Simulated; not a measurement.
**CoO: density, localisation and related maps**

The calculation's input:

```
crystal:
  lattice:
    - [0.0, 2.1171941998, 2.1171941998]
    - [2.1171941998, 0.0, 2.1171941998]
    - [2.1171941998, 2.1171941998, 0.0]
  atoms:
    - { symbol: Co, position: [0.0, 0.0, 0.0], spin: 2.0 }
    - { symbol: O, position: [0.5, 0.5, 0.5] }
hamiltonian:
  xc: revpbe
  pseudopotentials: { kind: paw }
magnetization:
  spin_polarized: true
kpoints:
  mp_grid: { grid: [11, 11, 11] }
scf:
  occupations: { method: fermi_dirac, width: 0.05 }
output:
  forces: true
  stress: true
  eigenvalues: true
  write_density: true
  write_potential: true
  elf: true
  volumetric_format: npy
```

Launched as:

```sh
dft run input.yaml --threads 2 --pin off --max-ram 5120MiB --backend cpu --events-out ev --progress --plain --runs-dir out
```

Below, planes, directions and counts refer to the conventional cell (a = 4.23 Å, b = 4.23 Å, c = 4.23 Å, α = 90.00°, β = 90.00°, γ = 90.00°).

Space group Fm-3m; computed pressure about 6 GPa in this cell; spin-polarised.

Level of theory: Kohn-Sham DFT of a periodic cell, revPBE, built-in PAW.

In a PAW calculation such maps are meaningful between the atoms, not at the nuclei.

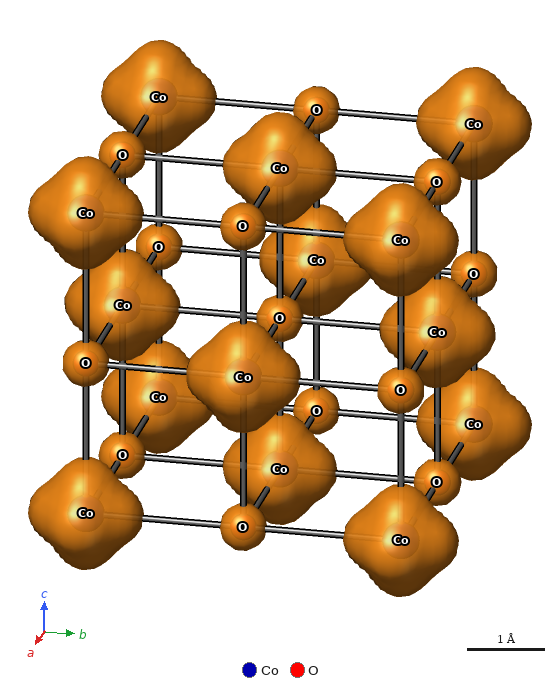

Figure 1. Isosurface of the magnetisation density (up minus down) at +0.4 e/Å³ (orange), seen at an oblique angle. Sticks mark near contacts.

Question: Which atoms carry the moments, and with what signs?

Answer: The spin density sits on Co: +2.5 μB (×4) in one cell of 8 atoms, with smaller moments on O (up to +0.31 μB): parallel moments, as they must be, since the calculation's own cell holds one magnetic site. The cell of the calculation (2 atoms) carries 2.9 μB of net spin moment.

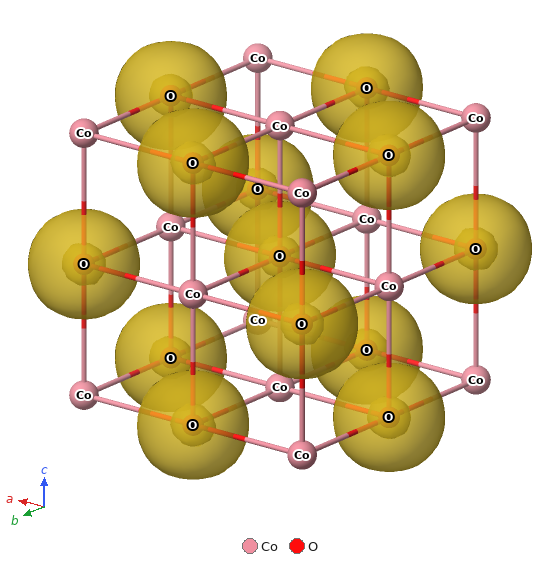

Figure 2. Isosurface of the electron localisation function at 0.65 (yellow), seen at an oblique angle. Core shells and regions of very low density are left out. Sticks mark near contacts.

Question: Identify the bonds, lone pairs and shells in this picture.

Answer: The surface consists of four regions wrapped around O (the valence shell of each), counted in one cell of 8 atoms. Regions shared between cells count once. Along the contacts the grid gives the following. Co–O (2.12 Å): the ELF peaks at about 0.80 in the valence shell of O, 0.6 Å from its nucleus, and is about 0.15 at the midpoint; no shared electron pair shows on this line.

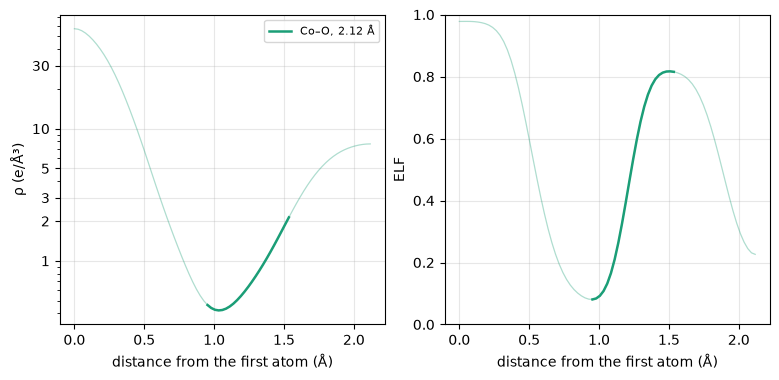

Figure 3. Valence charge density (pseudo) and electron localisation function along straight lines between neighbouring atoms. Thin, pale parts lie inside the atomic spheres.

Question: What can be read from the curves?

Answer: Co–O (2.12 Å): the density is about 0.42 e/Å³ at the midpoint; the ELF peaks at about 0.80 in the valence shell of O, 0.6 Å from its nucleus, and is about 0.15 at the midpoint: no shared electron pair shows on this line.

Question: Metal or insulator at this level of theory?

Answer: It is gapless in this calculation (a metal or semimetal); semilocal functionals without U, or without the true magnetic order, often close the gap of such compounds.

Run time: the revPBE single point behind this (2 atoms in its input) took 7.5 s of wall time on 2 threads of Intel Xeon Platinum 8488C (Sapphire Rapids), with a peak memory of 0.34 GiB. The host was shared, so the time is rough. The program was a development build.
